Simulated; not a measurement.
**NSe (quartet): wB97M-V, B2PLYP over vertical spin and charge gaps, def2-QZVPP**

How well do these functionals follow the top wave-function level for NSe (quartet) over vertical spin and charge gaps?

Program: an electronic-structure code, Gaussian basis. Level of theory: def2-QZVPP, all electrons in the functionals, frozen cores in the correlation of double hybrids and RPA. These are calculated values, not measurements.

To be run: wB97M-V, B2PLYP, at charge 0, quartet; charge 0, doublet; charge 0, sextet; charge 1, triplet; charge 1, quintet.

10 further runs of the same task are left out: 10 set aside as unsound or not needed.

**1. The system**

The geometry is a PBE0/def2-TZVP stationary point (not a proven minimum). No spin-orbit coupling is included. The filled d shell of Se may be among the frozen orbitals whatever the setting's name suggests; the logs give the count.

2 atoms, charge 0, spin multiplicity 4.

Atoms are counted from 1 here; the program's logs count them from 0.

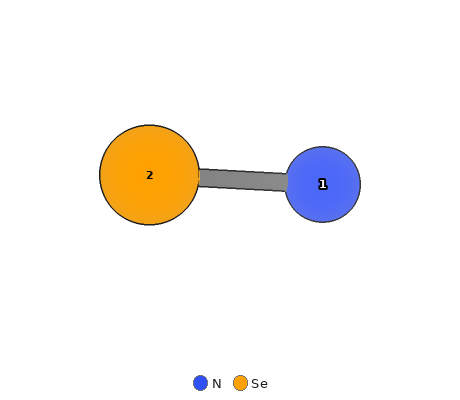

The structure; nitrogen blue, selenium orange; atoms are numbered from 1 in the order of the file.

No dispersion term is added; wB97M-V holds VV10 nonlocal correlation.

The geometry shown and the zero of energy belong to the point charge 0, quartet. The yardstick, RCCSD(T), and other wave-function levels (R restricted, U unrestricted, valence and pair active spaces) come from earlier runs.

**2. wB97M-V, charge 0, quartet**

in.yaml reads:

```yaml
crystal:
  periodic: [false, false, false]
  atoms:
    - {symbol: N, position_ang: [0.000000, 0.000000, 0.000000]}
    - {symbol: Se, position_ang: [0.000000, 0.000000, 1.860900]}
basis:
  gaussian: {orbitals: "def2-QZVPP.json"}
magnetization: {spin_polarized: true, initial_magnetization: 3}
hamiltonian: {xc: {name: wB97M-V}}
output: {orbitals: {seedname: orbitals}}
```

On the command line:

```bash
$ dft run in.yaml --threads 1 --pin off --events-out ev --progress --plain --max-ram 2393MiB
```

Log (excerpt; [...] marks lines left out):

```text
Functional definition: wB97M-V
  name "wB97M-V"
  cite "Mardirossian & Head-Gordon, J. Chem. Phys. 144, 214110 (2016) doi:10.1063/1.4952647"
  cite "Becke, J. Chem. Phys. 107, 8554 (1997) doi:10.1063/1.475007"
  cite "Vydrov & Van Voorhis, J. Chem. Phys. 133, 244103 (2010) doi:10.1063/1.3521275"
  # Of w^i u^j: cxij and so on, Table III.
[...]
  gx(w, u) = 1 - cx + cx01*u + cx10*w
  gss(w, u) = css00 + css04*u^4 + css10*w + css20*w^2 + css43*w^4*u^3
  gos(w, u) = cos00 + cos10*w + (cos20 + cos21*u)*w^2 + (cos60 + cos61*u)*w^6
[...]
      + integral(e_c_pw_mod_opposite_spin*gos(b97_w_opposite, b97_u_opposite)) + vv10(b, c)
704 factors; their error is unknown
109 factors; integrals over basis functions are off by at most 9.3e-5 eV
[...]
mean field -66832.84477111 eV, -2456.0617444091 hartree, gradient 1.4e-5 eV, S^2 3.764105; 1 other end points of the search recorded, 0 dependent functions left out
reference -66832.84480258 eV, -2456.0617455654 hartree; 22, 19 occupied and 124, 127 virtual orbitals, 704 factors
Total energy: -66832.84480258 eV, -2456.0617455654 hartree
```

Run time: 16 s. Hardware: 1 thread of Arm Neoverse V2, shared host; peak memory 0.36 GiB.

From the report: ⟨S²⟩ of the determinant 3.764 (pure quartet: 3.75).

**3. wB97M-V, charge 0, doublet**

Edit in.yaml of step 2 so:

```diff
@@ -7,3 +7,3 @@
   gaussian: {orbitals: "def2-QZVPP.json"}
-magnetization: {spin_polarized: true, initial_magnetization: 3}
+magnetization: {spin_polarized: true, initial_magnetization: 1}
 hamiltonian: {xc: {name: wB97M-V}}
```

Launched as before.

Log (excerpt; [...] marks lines left out):

```text
Functional definition: wB97M-V
  name "wB97M-V"
  cite "Mardirossian & Head-Gordon, J. Chem. Phys. 144, 214110 (2016) doi:10.1063/1.4952647"
  cite "Becke, J. Chem. Phys. 107, 8554 (1997) doi:10.1063/1.475007"
  cite "Vydrov & Van Voorhis, J. Chem. Phys. 133, 244103 (2010) doi:10.1063/1.3521275"
  # Of w^i u^j: cxij and so on, Table III.
[...]
  gx(w, u) = 1 - cx + cx01*u + cx10*w
  gss(w, u) = css00 + css04*u^4 + css10*w + css20*w^2 + css43*w^4*u^3
  gos(w, u) = cos00 + cos10*w + (cos20 + cos21*u)*w^2 + (cos60 + cos61*u)*w^6
[...]
      + integral(e_c_pw_mod_opposite_spin*gos(b97_w_opposite, b97_u_opposite)) + vv10(b, c)
704 factors; their error is unknown
109 factors; integrals over basis functions are off by at most 9.3e-5 eV
[...]
mean field -66834.10252056 eV, -2456.1079658487 hartree, gradient 8.5e-5 eV, S^2 1.146803; 0 other end points of the search recorded, 0 dependent functions left out
reference -66834.10255227 eV, -2456.1079670141 hartree; 21, 20 occupied and 125, 126 virtual orbitals, 704 factors
Total energy: -66834.10255227 eV, -2456.1079670141 hartree
```

Wall time 16 s (1 thread of Arm Neoverse V2, shared host); peak memory 0.37 GiB.

From the report: ⟨S²⟩ of the determinant 1.147 (pure doublet: 0.75).

From charge 0, quartet: -1.258 eV.

**4. wB97M-V, charge 0, sextet**

Edit in.yaml of step 3 so:

```diff
@@ -7,3 +7,3 @@
   gaussian: {orbitals: "def2-QZVPP.json"}
-magnetization: {spin_polarized: true, initial_magnetization: 1}
+magnetization: {spin_polarized: true, initial_magnetization: 5}
 hamiltonian: {xc: {name: wB97M-V}}
```

The command is unchanged.

Log (excerpt; [...] marks lines left out):

```text
Functional definition: wB97M-V
  name "wB97M-V"
  cite "Mardirossian & Head-Gordon, J. Chem. Phys. 144, 214110 (2016) doi:10.1063/1.4952647"
  cite "Becke, J. Chem. Phys. 107, 8554 (1997) doi:10.1063/1.475007"
  cite "Vydrov & Van Voorhis, J. Chem. Phys. 133, 244103 (2010) doi:10.1063/1.3521275"
  # Of w^i u^j: cxij and so on, Table III.
[...]
  gx(w, u) = 1 - cx + cx01*u + cx10*w
  gss(w, u) = css00 + css04*u^4 + css10*w + css20*w^2 + css43*w^4*u^3
  gos(w, u) = cos00 + cos10*w + (cos20 + cos21*u)*w^2 + (cos60 + cos61*u)*w^6
[...]
      + integral(e_c_pw_mod_opposite_spin*gos(b97_w_opposite, b97_u_opposite)) + vv10(b, c)
704 factors; their error is unknown
109 factors; integrals over basis functions are off by at most 9.3e-5 eV
[...]
mean field -66828.08401690 eV, -2455.8867899188 hartree, gradient 2.9e-5 eV, S^2 8.755364; 1 other end points of the search recorded, 0 dependent functions left out
reference -66828.08404600 eV, -2455.8867909884 hartree; 23, 18 occupied and 123, 128 virtual orbitals, 704 factors
Total energy: -66828.08404600 eV, -2455.8867909884 hartree
```

It took 36 s on 1 thread of Arm Neoverse V2, shared host; peak memory 0.49 GiB.

From the report: ⟨S²⟩ of the determinant 8.755 (pure sextet: 8.75).

From charge 0, quartet: +4.761 eV.

**5. wB97M-V, charge 1, triplet**

Edit in.yaml of step 4 so:

```diff
@@ -7,3 +7,4 @@
   gaussian: {orbitals: "def2-QZVPP.json"}
-magnetization: {spin_polarized: true, initial_magnetization: 5}
+total_charge: 1
+magnetization: {spin_polarized: true, initial_magnetization: 2}
 hamiltonian: {xc: {name: wB97M-V}}
```

Same command.

Log (excerpt; [...] marks lines left out):

```text
Functional definition: wB97M-V
  name "wB97M-V"
  cite "Mardirossian & Head-Gordon, J. Chem. Phys. 144, 214110 (2016) doi:10.1063/1.4952647"
  cite "Becke, J. Chem. Phys. 107, 8554 (1997) doi:10.1063/1.475007"
  cite "Vydrov & Van Voorhis, J. Chem. Phys. 133, 244103 (2010) doi:10.1063/1.3521275"
  # Of w^i u^j: cxij and so on, Table III.
[...]
  gx(w, u) = 1 - cx + cx01*u + cx10*w
  gss(w, u) = css00 + css04*u^4 + css10*w + css20*w^2 + css43*w^4*u^3
  gos(w, u) = cos00 + cos10*w + (cos20 + cos21*u)*w^2 + (cos60 + cos61*u)*w^6
[...]
      + integral(e_c_pw_mod_opposite_spin*gos(b97_w_opposite, b97_u_opposite)) + vv10(b, c)
704 factors; their error is unknown
109 factors; integrals over basis functions are off by at most 9.3e-5 eV
[...]
mean field -66823.09544642 eV, -2455.7034633352 hartree, gradient 7.2e-5 eV, S^2 2.364900; 6 other end points of the search recorded, 0 dependent functions left out
reference -66823.09548074 eV, -2455.7034645962 hartree; 21, 19 occupied and 125, 127 virtual orbitals, 704 factors
Total energy: -66823.09548074 eV, -2455.7034645962 hartree
```

Wall time 61 s (1 thread of Arm Neoverse V2, shared host); peak memory 0.44 GiB.

From the report: ⟨S²⟩ of the determinant 2.365 (pure triplet: 2.00).

From charge 0, quartet: +9.749 eV.

**6. wB97M-V, charge 1, quintet**

Edit in.yaml of step 5 so:

```diff
@@ -8,3 +8,3 @@
 total_charge: 1
-magnetization: {spin_polarized: true, initial_magnetization: 2}
+magnetization: {spin_polarized: true, initial_magnetization: 4}
 hamiltonian: {xc: {name: wB97M-V}}
```

Launched as before.

Log (excerpt; [...] marks lines left out):

```text
Functional definition: wB97M-V
  name "wB97M-V"
  cite "Mardirossian & Head-Gordon, J. Chem. Phys. 144, 214110 (2016) doi:10.1063/1.4952647"
  cite "Becke, J. Chem. Phys. 107, 8554 (1997) doi:10.1063/1.475007"
  cite "Vydrov & Van Voorhis, J. Chem. Phys. 133, 244103 (2010) doi:10.1063/1.3521275"
  # Of w^i u^j: cxij and so on, Table III.
[...]
  gx(w, u) = 1 - cx + cx01*u + cx10*w
  gss(w, u) = css00 + css04*u^4 + css10*w + css20*w^2 + css43*w^4*u^3
  gos(w, u) = cos00 + cos10*w + (cos20 + cos21*u)*w^2 + (cos60 + cos61*u)*w^6
[...]
      + integral(e_c_pw_mod_opposite_spin*gos(b97_w_opposite, b97_u_opposite)) + vv10(b, c)
704 factors; their error is unknown
109 factors; integrals over basis functions are off by at most 9.3e-5 eV
[...]
mean field -66822.12100856 eV, -2455.6676534043 hartree, gradient 1.6e-5 eV, S^2 6.010398; 1 other end points of the search recorded, 0 dependent functions left out
reference -66822.12104254 eV, -2455.6676546529 hartree; 22, 18 occupied and 124, 128 virtual orbitals, 704 factors
Total energy: -66822.12104254 eV, -2455.6676546529 hartree
```

Run time: 19 s. Hardware: 1 thread of Arm Neoverse V2, shared host; peak memory 0.36 GiB.

From the report: ⟨S²⟩ of the determinant 6.010 (pure quintet: 6.00).

From charge 0, quartet: +10.724 eV.

**7. B2PLYP, charge 0, quartet**

in.yaml reads:

```yaml
crystal:
  periodic: [false, false, false]
  atoms:
    - {symbol: N, position_ang: [0.000000, 0.000000, 0.000000]}
    - {symbol: Se, position_ang: [0.000000, 0.000000, 1.860900]}
basis:
  gaussian: {orbitals: "def2-QZVPP.json"}
magnetization: {spin_polarized: true, initial_magnetization: 3}
hamiltonian: {xc: {name: B2PLYP}}
correlation: {electrons: outside_noble_gas}
```

The command is unchanged.

Log (excerpt; [...] marks lines left out):

```text
Functional definition: B2PLYP
  name "B2PLYP"
  cite "Grimme, J. Chem. Phys. 124, 034108 (2006) doi:10.1063/1.2148954"
  cite "Becke, Phys. Rev. A 38, 3098 (1988) doi:10.1103/PhysRevA.38.3098"
  cite "Lee, Yang & Parr, Phys. Rev. B 37, 785 (1988) doi:10.1103/PhysRevB.37.785"
[...]
952 factors; integrals over basis functions are off by at most 1.1e-3 eV
[...]
mean field -66822.23952296 eV, -2455.6720087282 hartree, gradient 7.8e-6 eV, S^2 3.772925; 2 other end points of the search recorded, 0 dependent functions left out
15 core orbitals not correlated: weight in the atoms' cores, before any rotation towards them, 1.000 or more for the frozen orbitals, at most 0.000 for the correlated occupied ones
reference -66822.23963985 eV, -2455.6720130235 hartree; 7, 4 occupied and 124, 127 virtual orbitals, 952 factors
second order -9.40307617 eV of doubles, -0.00000000 eV of singles
Total energy: -66824.77847041 eV, -2455.7653133259 hartree
```

It took 10 s on 1 thread of Arm Neoverse V2, shared host; peak memory 0.31 GiB.

From the report: ⟨S²⟩ of the determinant 3.773 (pure quartet: 3.75).

**8. B2PLYP, charge 0, doublet**

Edit in.yaml of step 7 so:

```diff
@@ -7,3 +7,3 @@
   gaussian: {orbitals: "def2-QZVPP.json"}
-magnetization: {spin_polarized: true, initial_magnetization: 3}
+magnetization: {spin_polarized: true, initial_magnetization: 1}
 hamiltonian: {xc: {name: B2PLYP}}
```

The command is unchanged.

Log (excerpt; [...] marks lines left out):

```text
Functional definition: B2PLYP
  name "B2PLYP"
  cite "Grimme, J. Chem. Phys. 124, 034108 (2006) doi:10.1063/1.2148954"
  cite "Becke, Phys. Rev. A 38, 3098 (1988) doi:10.1103/PhysRevA.38.3098"
  cite "Lee, Yang & Parr, Phys. Rev. B 37, 785 (1988) doi:10.1103/PhysRevB.37.785"
[...]
952 factors; integrals over basis functions are off by at most 1.1e-3 eV
[...]
mean field -66823.20801933 eV, -2455.7076003131 hartree, gradient 6.8e-6 eV, S^2 1.409364; 3 other end points of the search recorded, 0 dependent functions left out
15 core orbitals not correlated: weight in the atoms' cores, before any rotation towards them, 1.000 or more for the frozen orbitals, at most 0.000 for the correlated occupied ones
reference -66823.20813566 eV, -2455.7076045883 hartree; 6, 5 occupied and 125, 126 virtual orbitals, 952 factors
second order -10.42931365 eV of doubles, -0.00000000 eV of singles
Total energy: -66826.02405035 eV, -2455.8110875444 hartree
```

Run time: 19 s. Hardware: 1 thread of Arm Neoverse V2, shared host; peak memory 0.35 GiB.

From the report: ⟨S²⟩ of the determinant 1.409 (pure doublet: 0.75). The determinant is far from a pure spin state, so its energy mixes those of several spin states (harmless only where they are near-degenerate, as at dissociation).

From charge 0, quartet: -1.246 eV.

**9. B2PLYP, charge 0, sextet**

Edit in.yaml of step 8 so:

```diff
@@ -7,3 +7,3 @@
   gaussian: {orbitals: "def2-QZVPP.json"}
-magnetization: {spin_polarized: true, initial_magnetization: 1}
+magnetization: {spin_polarized: true, initial_magnetization: 5}
 hamiltonian: {xc: {name: B2PLYP}}
```

The command is unchanged.

Log (excerpt; [...] marks lines left out):

```text
Functional definition: B2PLYP
  name "B2PLYP"
  cite "Grimme, J. Chem. Phys. 124, 034108 (2006) doi:10.1063/1.2148954"
  cite "Becke, Phys. Rev. A 38, 3098 (1988) doi:10.1103/PhysRevA.38.3098"
  cite "Lee, Yang & Parr, Phys. Rev. B 37, 785 (1988) doi:10.1103/PhysRevB.37.785"
[...]
952 factors; integrals over basis functions are off by at most 1.1e-3 eV
[...]
mean field -66817.75868065 eV, -2455.5073408104 hartree, gradient 4.8e-6 eV, S^2 8.759685; 4 other end points of the search recorded, 0 dependent functions left out
15 core orbitals not correlated: weight in the atoms' cores, before any rotation towards them, 1.000 or more for the frozen orbitals, at most 0.000 for the correlated occupied ones
reference -66817.75878960 eV, -2455.5073448141 hartree; 8, 3 occupied and 123, 128 virtual orbitals, 952 factors
second order -8.14063102 eV of doubles, -0.00000000 eV of singles
Total energy: -66819.95675997 eV, -2455.5881187356 hartree
```

Run time: 12 s. Hardware: 1 thread of Arm Neoverse V2, shared host; peak memory 0.32 GiB.

From the report: ⟨S²⟩ of the determinant 8.760 (pure sextet: 8.75).

From charge 0, quartet: +4.822 eV.

**10. B2PLYP, charge 1, triplet**

Edit in.yaml of step 9 so:

```diff
@@ -7,3 +7,4 @@
   gaussian: {orbitals: "def2-QZVPP.json"}
-magnetization: {spin_polarized: true, initial_magnetization: 5}
+total_charge: 1
+magnetization: {spin_polarized: true, initial_magnetization: 2}
 hamiltonian: {xc: {name: B2PLYP}}
```

The command is unchanged.

Log (excerpt; [...] marks lines left out):

```text
Functional definition: B2PLYP
  name "B2PLYP"
  cite "Grimme, J. Chem. Phys. 124, 034108 (2006) doi:10.1063/1.2148954"
  cite "Becke, Phys. Rev. A 38, 3098 (1988) doi:10.1103/PhysRevA.38.3098"
  cite "Lee, Yang & Parr, Phys. Rev. B 37, 785 (1988) doi:10.1103/PhysRevB.37.785"
[...]
952 factors; integrals over basis functions are off by at most 1.1e-3 eV
[...]
mean field -66812.62392205 eV, -2455.3186419124 hartree, gradient 6.8e-6 eV, S^2 2.628273; 10 other end points of the search recorded, 0 dependent functions left out
15 core orbitals not correlated: weight in the atoms' cores, before any rotation towards them, 1.000 or more for the frozen orbitals, at most 0.000 for the correlated occupied ones
reference -66812.62403466 eV, -2455.3186460507 hartree; 6, 4 occupied and 125, 127 virtual orbitals, 952 factors
second order -8.64679436 eV of doubles, -0.00000000 eV of singles
Total energy: -66814.95866914 eV, -2455.4044422853 hartree
```

Run time: 44 s. Hardware: 1 thread of Arm Neoverse V2, shared host; peak memory 0.45 GiB.

From the report: ⟨S²⟩ of the determinant 2.628 (pure triplet: 2.00). The determinant is far from a pure spin state, so its energy mixes those of several spin states (harmless only where they are near-degenerate, as at dissociation).

From charge 0, quartet: +9.820 eV.

**11. B2PLYP, charge 1, quintet**

Edit in.yaml of step 10 so:

```diff
@@ -8,3 +8,3 @@
 total_charge: 1
-magnetization: {spin_polarized: true, initial_magnetization: 2}
+magnetization: {spin_polarized: true, initial_magnetization: 4}
 hamiltonian: {xc: {name: B2PLYP}}
```

Launched as before.

Log (excerpt; [...] marks lines left out):

```text
Functional definition: B2PLYP
  name "B2PLYP"
  cite "Grimme, J. Chem. Phys. 124, 034108 (2006) doi:10.1063/1.2148954"
  cite "Becke, Phys. Rev. A 38, 3098 (1988) doi:10.1103/PhysRevA.38.3098"
  cite "Lee, Yang & Parr, Phys. Rev. B 37, 785 (1988) doi:10.1103/PhysRevB.37.785"
[...]
952 factors; integrals over basis functions are off by at most 1.1e-3 eV
[...]
mean field -66811.95399119 eV, -2455.2940224072 hartree, gradient 4.3e-6 eV, S^2 6.015846; 2 other end points of the search recorded, 0 dependent functions left out
15 core orbitals not correlated: weight in the atoms' cores, before any rotation towards them, 1.000 or more for the frozen orbitals, at most 0.000 for the correlated occupied ones
reference -66811.95410464 eV, -2455.2940265766 hartree; 7, 3 occupied and 124, 128 virtual orbitals, 952 factors
second order -7.61299974 eV of doubles, -0.00000000 eV of singles
Total energy: -66814.00961457 eV, -2455.3695651732 hartree
```

It took 8.5 s on 1 thread of Arm Neoverse V2, shared host; peak memory 0.31 GiB.

From the report: ⟨S²⟩ of the determinant 6.016 (pure quintet: 6.00).

From charge 0, quartet: +10.769 eV.

**12. The comparison**

No level is safe as a reference over these points; RCCSD(T) serves as a yardstick only. It comes from earlier runs at the same points. Energies in eV, counted from charge 0, quartet; blanks weren't run or aren't comparable.

```tsv
level	quartet to doublet	quartet to sextet	ionisation to the triplet cation	ionisation to the quintet cation
RCCSD(T)	-1.622	4.691	9.330	10.687
wB97M-V	-1.258	4.761	9.749	10.724
B2PLYP	-1.246	4.822	9.820	10.769
```

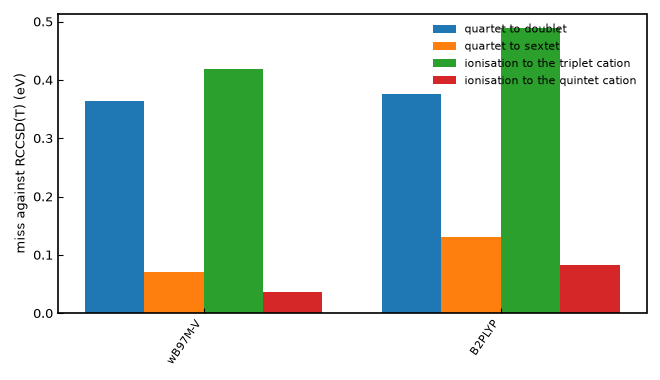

Misses of the gaps against RCCSD(T).

Largest miss and mean time a point (RCCSD(T) took 2 min a point; shared hosts):

```tsv
level	largest miss (eV)	where	time a point
wB97M-V	+0.419	ionisation to the triplet cation	29 s
B2PLYP	+0.489	ionisation to the triplet cation	19 s
```

**13. What came out**

| quantity | value |
| --- | --- |
| quartet to doublet, RCCSD(T) | -1.622 eV |
| quartet to sextet, RCCSD(T) | 4.691 eV |
| ionisation to the triplet cation, RCCSD(T) | 9.330 eV |
| ionisation to the quintet cation, RCCSD(T) | 10.687 eV |
| largest miss, wB97M-V | +0.419 eV (ionisation to the triplet cation) |
| largest miss, B2PLYP | +0.489 eV (ionisation to the triplet cation) |

**Reading.** Of the functionals, wB97M-V keep the smallest largest miss at the points compared (at most 0.419 eV) and B2PLYP strays most (0.489 eV, at ionisation to the triplet cation). wB97M-V, B2PLYP clearly break the spin symmetry at some points (⟨S²⟩ up to 0.66 above the pure value), so energy there is bought with a mixed spin. Functionals and the yardstick converge differently with the basis, so part of each miss in def2-QZVPP is the basis. The yardstick itself may be off where one determinant is a poor start.
